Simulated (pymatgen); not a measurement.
# Diffraction lines of PrRhC₂

PrRhC₂ is orthorhombic, space group Amm2 (No. 38). The neutron powder pattern was calculated from the crystal structure from 0° to 80° for neutrons of 2.52 Å (kinematic theory, the nuclei alone scatter, B factors of 0.5 to 1.3 Å²). Lines under 0.5 % of the strongest are left out.

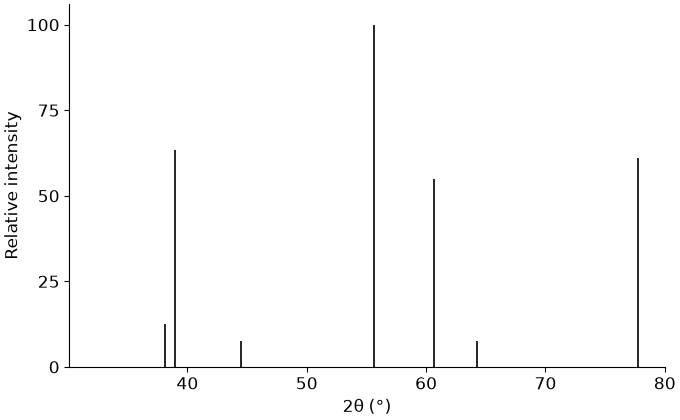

**What d belongs to the highest line, at 2θ = 55.66°?** d = λ / (2 sin θ) = 2.5200 / (2 × sin 27.830°) = 2.699 Å; the planes are (111).

**Where would the line at 60.64° stand with neutrons of 1.15 Å?** The spacing stays at 2.496 Å, so sin θ = 1.15 / (2 × 2.496) = 0.2304 and 2θ = 26.6°.

The run (pymatgen, neutron powder pattern, PrRhC2) took 1.6 s on 1 thread of Arm Neoverse V1, shared host.
